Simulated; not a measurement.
# AlGaN2: two normal modes frozen in

How does the energy of AlGaN2 (P3m1, No. 156; 4 atoms in the cell) change over two coordinates at once? A grid of runs gives the map.

Method: DFT PBEsol, scalar-relativistic, plane waves, PAW.

2 further runs of the same task are left out: 2 set aside as unsound or not needed.

## Step 1: Starting point

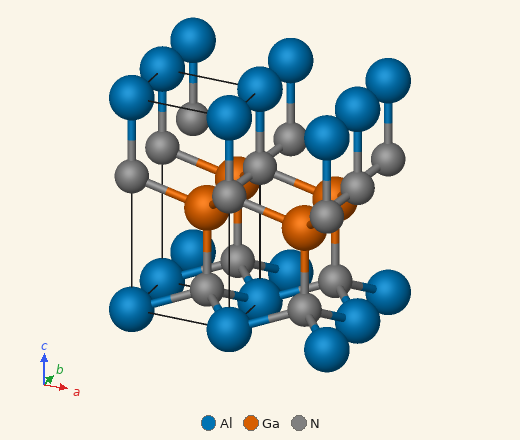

Start, viewed slightly off an axis; aluminium blue, gallium orange, nitrogen grey. 2×2×1 cells are drawn. Atoms on the faces are drawn again on the opposite ones.

Coordinates:

```cif
data_structure
_symmetry_space_group_name_H-M 'P3m1'
_symmetry_Int_Tables_number 156
_cell_length_a 3.1453
_cell_length_b 3.1453
_cell_length_c 5.0969
_cell_angle_alpha 90.000
_cell_angle_beta 90.000
_cell_angle_gamma 120.000
_cell_volume 43.67
loop_
_atom_site_label
_atom_site_type_symbol
_atom_site_symmetry_multiplicity
_atom_site_Wyckoff_symbol
_atom_site_fract_x
_atom_site_fract_y
_atom_site_fract_z
_atom_site_occupancy
Al1 Al 1 a 0.00000 0.00000 0.99926 1
Ga1 Ga 1 c 0.66667 0.33333 0.49717 1
N1 N 1 c 0.66667 0.33333 0.11180 1
N2 N 1 a 0.00000 0.00000 0.62816 1
```

Source of the structure: the Materials Project (structure only).

## Step 2: Probe: one point at the start

The input, input.yaml:

```yaml
crystal:
  lattice:
    - [3.1452826441, 0.0, 0.0]
    - [-1.572641322, 2.7238946718, 0.0]
    - [0.0, 0.0, 5.09689373]
  atoms:
    - { symbol: Al, position: [0.0, 0.0, 0.99926377] }
    - { symbol: Ga, position: [0.66666667, 0.33333333, 0.49717421] }
    - { symbol: "N", position: [0.66666667, 0.33333333, 0.11180364] }
    - { symbol: "N", position: [0.0, 0.0, 0.62815839] }
basis:
  ecutwfc: 520.0
kpoints:
  mp_grid: { grid: [6, 6, 4] }
hamiltonian:
  xc: pbesol
  pseudopotentials: { kind: paw, paw: { folder: soft_1 } }
scf:
  occupations: { method: gaussian, width: 0.1 }
output:
  forces: true
  stress: true
  eigenvalues: true
```

Run with:

```
$ dft run input.yaml --threads 1 --pin off --max-ram 2048MiB --backend cpu --events-out ev --progress --plain --runs-dir out
```

The log of the run, shortened:

```text
Warning: <dir> the record states the generating functional pbe (its physics header spells it `PBE`), which answers neither for hamiltonian.xc's functional nor for the pbesol family's — results may be inconsistent (PPs are generated against a specific XC)
[...]
Warning: RAYON_NUM_THREADS=1 ignored (pool sized by the plan → 1); use --threads N
[...]
Pseudopotentials: kind: paw
Pseudopotential: Al, paw, valence charge 3, recommended cutoff 420 eV (normal), <dir>
Pseudopotential: Ga, paw, valence charge 13, recommended cutoff 420 eV (normal), <dir>
Pseudopotential: N, paw, valence charge 5, recommended cutoff 420 eV (normal), <dir>
Functional definition: PBEsol
[...]
Crystal: 4 atoms, lattice volume = 43.667 Å³
Basis set: ecut = 520 eV, 1165 PW (Γ), exchange–correlation on 48×48×80 points (8 copies of the dense FFT grid, shifted against one another)
[...]
SCF converged after 8 iterations
Free energy (F): -5028.785007 eV
[...]
E sigma→0 (E₀):  -5028.785007 eV
Fermi energy:    9.825410 eV
[...]
--- Forces (eV/Å), atoms counted from 1 ---
  atom   1  Al     0.00000000     0.00000000     0.04432652
  atom   2  Ga     0.00000000     0.00000000    -0.00229536
  atom   3  N      0.00000000    -0.00000000     0.09117252
  atom   4  N     -0.00000000     0.00000000    -0.13316812
[...]
--- Stress (GPa, compression-positive) ---
        0.135740       0.000000       0.000000
        0.000000       0.135740      -0.000000
       -0.000000      -0.000000       0.131693
  P = ⅓ Tr σ = 0.1344 GPa (1.344 kbar)
--- Band table (eV; the first three rows and the last of 24) ---
  k-point 0: bands = ["-7.2337", "-5.9425", "-4.7702", "-4.7702", "-4.4978", "-4.4978", "-3.6954", "1.7587", "7.3062", "7.3062", "8.2916", "8.4154", "8.4154", "11.2330", "13.8824", "18.0213", "18.8719"]
[...]
```

It took 2.4 s on 1 thread of AMD EPYC 7R43 (Zen 3), shared host; peak memory 0.38 GiB.

Read-out: pressure 0.1 GPa, largest force 0.13 eV/Å, gap on this mesh 2.82 eV. By this gap the next run takes a mesh of 9×9×6 and a smearing of 0.02 eV.

## Step 3: Relaxing cell and atoms

Edit input.yaml of step 2 so:

```diff
@@ -13,3 +13,3 @@
 kpoints:
-  mp_grid: { grid: [6, 6, 4] }
+  mp_grid: { grid: [9, 9, 6] }
 hamiltonian:
@@ -18,3 +18,3 @@
 scf:
-  occupations: { method: gaussian, width: 0.1 }
+  occupations: { method: gaussian, width: 0.02 }
 output:
@@ -23 +23,10 @@
   eigenvalues: true
+  write_density: true
+  write_potential: true
+  elf: true
+  volumetric_format: npy
+relax:
+  adjacent_minimum: "off"
+  f_tol: 0.005
+  max_steps: 80
+  cell: { stress_tol: 0.05 }
```

Run with:

```
$ dft run input.yaml --threads 1 --pin off --max-ram 2048MiB --backend cpu --events-out ev --progress --plain --runs-dir out
```

The log of the run, shortened:

```text
Warning: <dir> the record states the generating functional pbe (its physics header spells it `PBE`), which answers neither for hamiltonian.xc's functional nor for the pbesol family's — results may be inconsistent (PPs are generated against a specific XC)
[...]
Warning: RAYON_NUM_THREADS=1 ignored (pool sized by the plan → 1); use --threads N
[...]
Pseudopotentials: kind: paw
Pseudopotential: Al, paw, valence charge 3, recommended cutoff 420 eV (normal), <dir>
Pseudopotential: Ga, paw, valence charge 13, recommended cutoff 420 eV (normal), <dir>
[...]
  cell:  # Å, volume = 43.6998 Å³
    - [3.1466088223533917, -2.8879738702999495e-11, 1.2614878377840934e-33]
    - [-1.5733044111516856, 2.7250431759447133, 1.3555842885804504e-33]
    - [2.0442262838054505e-33, 3.7167750614644555e-33, 5.0963961529779045]
  atoms:
    - { symbol: Al, position: [-9.251858607474692e-18, -1.8503717008154222e-17, 0.9995259530333286] }
    - { symbol: Ga, position: [0.6666666666666667, 0.3333333333333333, 0.4972083638665589] }
    - { symbol: N, position: [0.6666666666666667, 0.3333333333333333, 0.11254118651242118] }
    - { symbol: N, position: [-9.251858607474692e-18, -1.8503717008154225e-17, 0.627124506587691] }
```

Run time: 29 s. Hardware: 1 thread of AMD EPYC 7R43 (Zen 3), shared host; peak memory 0.45 GiB.

Step by step:

| step | energy from step 1 (eV/cell) | largest force component (eV/Å) | pressure (GPa) | volume (Å³) |
| --- | --- | --- | --- | --- |
| 1 | 0.0000 | 0.1338 | 0.14 | 43.67 |
| 2 | -0.0004 | 0.0641 | 0.09 | 43.68 |
| 3 | -0.0006 | 0.0058 | 0.00 | 43.70 |
| 4 | -0.0006 | 0.0027 | 0.00 | 43.70 |
| 5 | -0.0006 | 0.0027 | 0.00 | 43.70 |

Step 1 is the start. Step 5 repeats the geometry before it on a plane-wave basis chosen anew for that cell, so its energy need not be comparable with the rows above.

|  | before | after | change |
| --- | --- | --- | --- |
| a (Å) | 3.145 | 3.147 | 0.0 % |
| b (Å) | 3.145 | 3.147 | 0.0 % |
| c (Å) | 5.097 | 5.096 | 0.0 % |
| volume (Å³/atom) | 10.92 | 10.92 | +0.1 % |
| shortest distance (Å) | 1.891 | 1.898 | +0.3 % |
| space group (0.01 Å) | P3m1 | P3m1 | same |

The run keeps the 6 symmetry operations of the start, so it could not have lowered the symmetry.

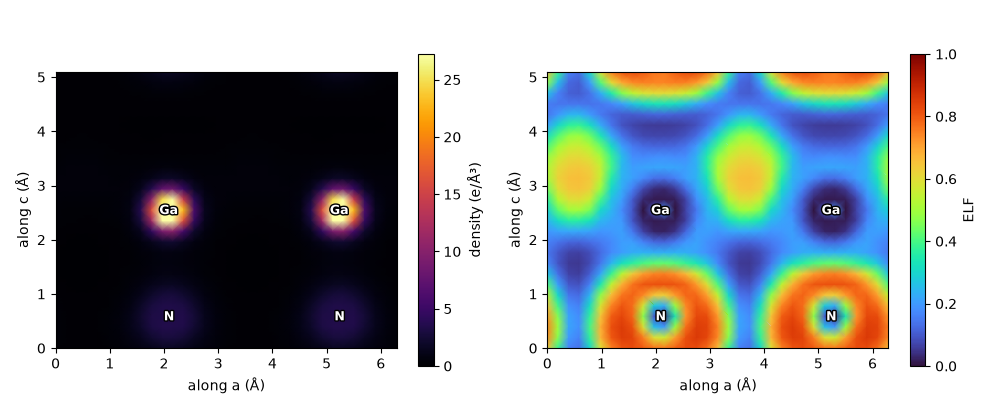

Density (left) and ELF (right) in a lattice plane of the grid's cell (edges 3.15 and 5.10 Å, at 0.333 of the third edge), which holds Ga and N. Only atoms in the plane are labelled; the density scale stops at 27.24 e/Å³. Both are smooth fields of the valence electrons: close to the nuclei they are not physical.

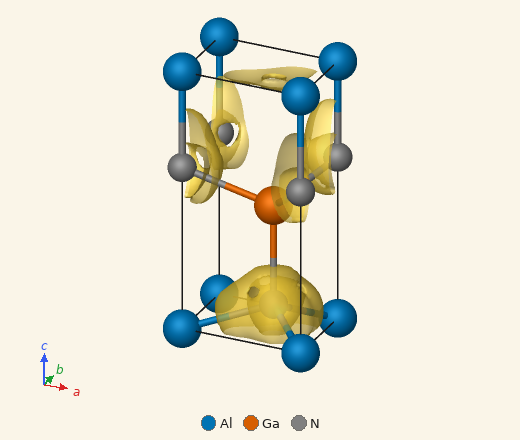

Surface of ELF = 0.78, drawn in one cell.

The highest ELF values outside the cores: 0.90 on the N–Al line, 0.7 Å from N; 0.84 in the shell around N, 0.7 Å from N.

## Step 4: Reference run

The input, input.yaml:

```yaml
crystal:
  lattice:
    - [3.1466088224, 0.0, 0.0]
    - [-1.5733044112, 2.7250431759, 0.0]
    - [0.0, 0.0, 5.096396153]
  atoms:
    - { symbol: Al, position: [0.0, 0.0, 0.999525953] }
    - { symbol: Ga, position: [0.6666666667, 0.3333333333, 0.4972083639] }
    - { symbol: "N", position: [0.6666666667, 0.3333333333, 0.1125411865] }
    - { symbol: "N", position: [0.0, 0.0, 0.6271245066] }
basis:
  ecutwfc: 520.0
kpoints:
  mp_grid: { grid: [9, 9, 6] }
hamiltonian:
  xc: pbesol
  pseudopotentials: { kind: paw, paw: { folder: soft_1 } }
scf:
  occupations: { method: gaussian, width: 0.05 }
output:
  forces: true
  stress: true
  eigenvalues: true
```

Run with:

```
$ dft run input.yaml --threads 1 --pin off --max-ram 2048MiB --backend cpu --events-out ev --progress --plain --runs-dir out
```

The log of the run, shortened:

```text
[...]
SCF converged after 8 iterations
Free energy (F): -5028.788465 eV
[...]
E sigma→0 (E₀):  -5028.788465 eV
Fermi energy:    9.814657 eV
[...]
--- Forces (eV/Å), atoms counted from 1 ---
  atom   1  Al    -0.00000000     0.00000000     0.00189288
  atom   2  Ga     0.00000000     0.00000000     0.00232269
  atom   3  N     -0.00000000    -0.00000000    -0.00272574
  atom   4  N      0.00000000     0.00000000    -0.00144787
[...]
--- Stress (GPa, compression-positive) ---
       -0.006094       0.000000       0.000000
       -0.000000      -0.006094       0.000000
        0.000000       0.000000       0.009706
  P = ⅓ Tr σ = -0.0008 GPa (-0.008 kbar)
--- Band table (eV; the first three rows and the last of 62) ---
  k-point 0: bands = ["-7.2402", "-5.9550", "-4.7722", "-4.7722", "-4.4983", "-4.4983", "-3.6909", "1.7585", "7.2962", "7.2962", "8.2954", "8.4047", "8.4047", "11.2240", "13.8558", "18.0303", "18.8534"]
[...]
```

It took 5.2 s on 1 thread of AMD EPYC 7R43 (Zen 3), shared host; peak memory 0.42 GiB.

## Step 5: Normal modes

Edit input.yaml of step 4 so:

```diff
@@ -20,4 +20,8 @@
 output:
-  forces: true
-  stress: true
   eigenvalues: true
+phonons:
+  method: fd
+  supercell: [1, 1, 1]
+  amplitude: 0.02
+  eigenvectors: true
+  dielectric: false
```

Run with:

```
$ dft run input.yaml --threads 1 --pin off --max-ram 2048MiB --backend cpu --events-out ev --progress --plain --runs-dir out
```

The log of the run, shortened:

```text
Warning: <dir> the record states the generating functional pbe (its physics header spells it `PBE`), which answers neither for hamiltonian.xc's functional nor for the pbesol family's — results may be inconsistent (PPs are generated against a specific XC)
[...]
Warning: RAYON_NUM_THREADS=1 ignored (pool sized by the plan → 1); use --threads N
[...]
Pseudopotentials: kind: paw
Pseudopotential: Al, paw, valence charge 3, recommended cutoff 420 eV (normal), <dir>
Pseudopotential: Ga, paw, valence charge 13, recommended cutoff 420 eV (normal), <dir>
[...]
  symmetry images taken by strict's conditions (phonons.symmetry_images: auto; settled by no image being taken that strict refuses)
  ASR residual: 4.985e-4 → 0.000e0 eV/Å²; symmetrization residual: 3.726e-4 eV/Å²
  largest component of a force at the reference: 2.7e-3 eV/Å
  ASR residual per site (eV/Å²): 4.99e-4 2.70e-4 3.45e-4 2.27e-4
  Γ frequencies (cm⁻¹): 0.00 0.00 0.00 181.09 181.09 414.37 562.35 562.35 589.48 637.20 637.20 698.39
  density of states and harmonic sums: on the 23×23×12 q-mesh, interpolated from the force constants of a 1×1×1 supercell (no non-analytic term)
  largest difference from the sums on the solved wave vectors: F 2.80e-1 eV, S 5.39e-4 and C_V 2.58e-4 eV/K
[...]
```

Run time: 92 s. Hardware: 1 thread of AMD EPYC 7R43 (Zen 3), shared host; peak memory 0.53 GiB.

The modes, lowest first (cm⁻¹, without the LO–TO term): 1: 0, 2: 0, 3: 0, 4: 181, 5: 181, 6: 414, 7: 562, 8: 562, 9: 589, 10: 637, 11: 637, 12: 698. Three modes near zero are the rigid translations.

## Step 6: Plan of the scan

The energy is mapped over two normal modes frozen in (zone-centre modes of the cell shown).

First coordinate, amplitude of mode 4 (181 cm⁻¹), largest displacement: 7 values from −0.291 Å. Second coordinate, amplitude of mode 7 (562 cm⁻¹), largest displacement: 7 values from −0.126 Å.

Nothing else is relaxed (the cell and all other modes fixed). Energies count from the relaxed high-symmetry cell. Points are written as (first, second).

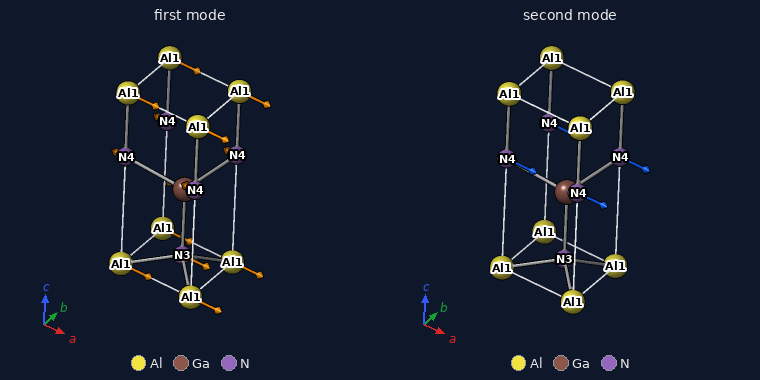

The reference structure; its two panels give the patterns of the first and the second mode as arrows.

The patterns, per unit of each coordinate (Å):

```csv
atom,x1,y1,z1,x2,y2,z2
Al1,1.000,0.000,0.000,-0.027,0.000,0.000
Ga2,-0.506,0.000,0.000,-0.179,0.000,0.000
N3,0.940,0.000,0.000,-0.056,0.000,0.000
N4,-0.346,0.000,0.000,1.000,0.000,0.000
```

Below, 8 of the grid's runs; all are launched alike.

## Step 7: Grid point (−0.097 Å, −0.126 Å)

The input, input.yaml:

```yaml
crystal:
  lattice:
    - [3.1466088224, 0.0, 0.0]
    - [-1.5733044112, 2.7250431759, 0.0]
    - [0.0, 0.0, 5.096396153]
  atoms:
    - { symbol: Al, position: [-0.0297470743, 0.0, 0.999525953] }
    - { symbol: Ga, position: [0.6894458132, 0.3333333333, 0.4972083639] }
    - { symbol: "N", position: [0.6399453671, 0.3333333333, 0.1125411865] }
    - { symbol: "N", position: [-0.0293655573, 0.0, 0.6271245066] }
basis:
  ecutwfc: 520.0
kpoints:
  mp_grid: { grid: [9, 9, 6] }
hamiltonian:
  xc: pbesol
  pseudopotentials: { kind: paw, paw: { folder: soft_1 } }
scf:
  occupations: { method: gaussian, width: 0.05 }
output:
  forces: true
  stress: true
  eigenvalues: true
```

Run with:

```
$ dft run input.yaml --threads 1 --pin off --max-ram 2048MiB --backend cpu --events-out ev --progress --plain --runs-dir out
```

The log of the run, shortened:

```text
Warning: <dir> the record states the generating functional pbe (its physics header spells it `PBE`), which answers neither for hamiltonian.xc's functional nor for the pbesol family's — results may be inconsistent (PPs are generated against a specific XC)
[...]
Warning: RAYON_NUM_THREADS=1 ignored (pool sized by the plan → 1); use --threads N
[...]
Pseudopotentials: kind: paw
Pseudopotential: Al, paw, valence charge 3, recommended cutoff 420 eV (normal), <dir>
Pseudopotential: Ga, paw, valence charge 13, recommended cutoff 420 eV (normal), <dir>
[...]
  atom   2  Ga    -2.33879806     0.64772167    -0.43165436
  atom   3  N      0.04018404     0.01112753     0.05685045
  atom   4  N      2.09116144    -0.63924475     0.40028313
[...]
--- Stress (GPa, compression-positive) ---
        3.044190      -5.922994       3.910031
       -5.922990       1.228771      -1.529821
        3.910031      -1.529867       0.649846
  P = ⅓ Tr σ = 1.6409 GPa (16.409 kbar)
--- Band table (eV; the first three rows and the last of 244) ---
  k-point 0: bands = ["-7.3133", "-6.0074", "-4.8387", "-4.7759", "-4.5502", "-4.5466", "-3.6933", "1.7603", "7.1527", "7.4017", "8.1275", "8.3316", "8.6575", "11.2255", "13.8147", "18.0099", "18.5326"]
[...]
```

It took 23 s on 1 thread of AMD EPYC 7R43 (Zen 3), shared host; peak memory 0.58 GiB.

Energy on the map's scale: 188 meV.

## Step 8: Point (−0.097 Å, 0.042 Å)

The input, input.yaml:

```yaml
crystal:
  lattice:
    - [3.1466088224, 0.0, 0.0]
    - [-1.5733044112, 2.7250431759, 0.0]
    - [0.0, 0.0, 5.096396153]
  atoms:
    - { symbol: Al, position: [-0.0311867591, 0.0, 0.999525953] }
    - { symbol: Ga, position: [0.6798825363, 0.3333333333, 0.4972083639] }
    - { symbol: "N", position: [0.6369311716, 0.3333333333, 0.1125411865] }
    - { symbol: "N", position: [0.0240252547, 0.0, 0.6271245066] }
basis:
  ecutwfc: 520.0
kpoints:
  mp_grid: { grid: [9, 9, 6] }
hamiltonian:
  xc: pbesol
  pseudopotentials: { kind: paw, paw: { folder: soft_1 } }
scf:
  occupations: { method: gaussian, width: 0.05 }
output:
  forces: true
  stress: true
  eigenvalues: true
```

Run with:

```
$ dft run input.yaml --threads 1 --pin off --max-ram 2048MiB --backend cpu --events-out ev --progress --plain --runs-dir out
```

The log of the run, shortened:

```text
Warning: <dir> the record states the generating functional pbe (its physics header spells it `PBE`), which answers neither for hamiltonian.xc's functional nor for the pbesol family's — results may be inconsistent (PPs are generated against a specific XC)
[...]
Warning: RAYON_NUM_THREADS=1 ignored (pool sized by the plan → 1); use --threads N
[...]
Pseudopotentials: kind: paw
Pseudopotential: Al, paw, valence charge 3, recommended cutoff 420 eV (normal), <dir>
Pseudopotential: Ga, paw, valence charge 13, recommended cutoff 420 eV (normal), <dir>
[...]
  atom   2  Ga     0.19735916     0.04758732    -0.05321518
  atom   3  N      0.19504561     0.01363645     0.02276571
  atom   4  N     -0.74583033    -0.04549198     0.07770819
[...]
--- Stress (GPa, compression-positive) ---
       -0.349477       1.866735      -0.604995
        1.866761       0.096401      -0.029745
       -0.604985      -0.029788      -0.168945
  P = ⅓ Tr σ = -0.1407 GPa (-1.407 kbar)
--- Band table (eV; the first three rows and the last of 244) ---
  k-point 0: bands = ["-7.2366", "-5.9476", "-4.7870", "-4.7659", "-4.5096", "-4.4975", "-3.6942", "1.7710", "7.2681", "7.3395", "8.2840", "8.4064", "8.4466", "11.1939", "13.8687", "17.8915", "18.6278"]
[...]
```

Run time: 19 s. Hardware: 1 thread of AMD EPYC 7R43 (Zen 3), shared host; peak memory 0.58 GiB.

That is 50 meV from the zero.

## Step 9: The run at (−0.097 Å, −0.042 Å)

The input, input.yaml:

```yaml
crystal:
  lattice:
    - [3.1466088224, 0.0, 0.0]
    - [-1.5733044112, 2.7250431759, 0.0]
    - [0.0, 0.0, 5.096396153]
  atoms:
    - { symbol: Al, position: [-0.0304669167, 0.0, 0.999525953] }
    - { symbol: Ga, position: [0.6846641747, 0.3333333333, 0.4972083639] }
    - { symbol: "N", position: [0.6384382693, 0.3333333333, 0.1125411865] }
    - { symbol: "N", position: [-0.0026701513, 0.0, 0.6271245066] }
basis:
  ecutwfc: 520.0
kpoints:
  mp_grid: { grid: [9, 9, 6] }
hamiltonian:
  xc: pbesol
  pseudopotentials: { kind: paw, paw: { folder: soft_1 } }
scf:
  occupations: { method: gaussian, width: 0.05 }
output:
  forces: true
  stress: true
  eigenvalues: true
```

Run with:

```
$ dft run input.yaml --threads 1 --pin off --max-ram 2048MiB --backend cpu --events-out ev --progress --plain --runs-dir out
```

The log of the run, shortened:

```text
Warning: <dir> the record states the generating functional pbe (its physics header spells it `PBE`), which answers neither for hamiltonian.xc's functional nor for the pbesol family's — results may be inconsistent (PPs are generated against a specific XC)
[...]
Warning: RAYON_NUM_THREADS=1 ignored (pool sized by the plan → 1); use --threads N
[...]
Pseudopotentials: kind: paw
Pseudopotential: Al, paw, valence charge 3, recommended cutoff 420 eV (normal), <dir>
Pseudopotential: Ga, paw, valence charge 13, recommended cutoff 420 eV (normal), <dir>
[...]
  atom   2  Ga    -1.02885708     0.10981293    -0.09444427
  atom   3  N      0.11779975     0.00503464     0.03693442
  atom   4  N      0.63174432    -0.09624225     0.07062426
[...]
--- Stress (GPa, compression-positive) ---
        0.242868      -1.889171       1.546861
       -1.889155       0.182267      -0.243634
        1.546868      -0.243679      -0.001397
  P = ⅓ Tr σ = 0.1412 GPa (1.412 kbar)
--- Band table (eV; the first three rows and the last of 244) ---
  k-point 0: bands = ["-7.2515", "-5.9560", "-4.7944", "-4.7717", "-4.5161", "-4.5115", "-3.7016", "1.7663", "7.2593", "7.3463", "8.2580", "8.3092", "8.5398", "11.2139", "13.8392", "17.9806", "18.5603"]
[...]
```

Wall time 21 s (1 thread of AMD EPYC 7R43 (Zen 3), shared host); peak memory 0.59 GiB.

On the map this point reads 50 meV.

## Step 10: Point (−0.097 Å, −0.084 Å)

The input, input.yaml:

```yaml
crystal:
  lattice:
    - [3.1466088224, 0.0, 0.0]
    - [-1.5733044112, 2.7250431759, 0.0]
    - [0.0, 0.0, 5.096396153]
  atoms:
    - { symbol: Al, position: [-0.0301069955, 0.0, 0.999525953] }
    - { symbol: Ga, position: [0.687054994, 0.3333333333, 0.4972083639] }
    - { symbol: "N", position: [0.6391918182, 0.3333333333, 0.1125411865] }
    - { symbol: "N", position: [-0.0160178543, 0.0, 0.6271245066] }
basis:
  ecutwfc: 520.0
kpoints:
  mp_grid: { grid: [9, 9, 6] }
hamiltonian:
  xc: pbesol
  pseudopotentials: { kind: paw, paw: { folder: soft_1 } }
scf:
  occupations: { method: gaussian, width: 0.05 }
output:
  forces: true
  stress: true
  eigenvalues: true
```

Run with:

```
$ dft run input.yaml --threads 1 --pin off --max-ram 2048MiB --backend cpu --events-out ev --progress --plain --runs-dir out
```

The log of the run, shortened:

```text
[...]
SCF converged after 8 iterations
Free energy (F): -5028.687247 eV
[...]
E sigma→0 (E₀):  -5028.687247 eV
Fermi energy:    9.910157 eV
[...]
--- Forces (eV/Å), atoms counted from 1 ---
  atom   1  Al     0.24329813    -0.01931756    -0.01340201
  atom   2  Ga    -1.66511104     0.31733149    -0.22418496
  atom   3  N      0.07922364     0.00624760     0.04622454
  atom   4  N      1.34258254    -0.30426142     0.19140670
[...]
--- Stress (GPa, compression-positive) ---
        1.371472      -3.845732       2.682057
       -3.845722       0.574054      -0.747273
        2.682061      -0.747319       0.259902
  P = ⅓ Tr σ = 0.7351 GPa (7.351 kbar)
--- Band table (eV; the first three rows and the last of 244) ---
  k-point 0: bands = ["-7.2762", "-5.9768", "-4.8148", "-4.7712", "-4.5292", "-4.5270", "-3.6993", "1.7634", "7.2088", "7.3768", "8.1900", "8.3177", "8.5997", "11.2206", "13.8261", "18.0039", "18.5402"]
[...]
```

Run time: 20 s. Hardware: 1 thread of AMD EPYC 7R43 (Zen 3), shared host; peak memory 0.6 GiB.

Energy on the map's scale: 101 meV.

(Part 1 of 2 ends here.)
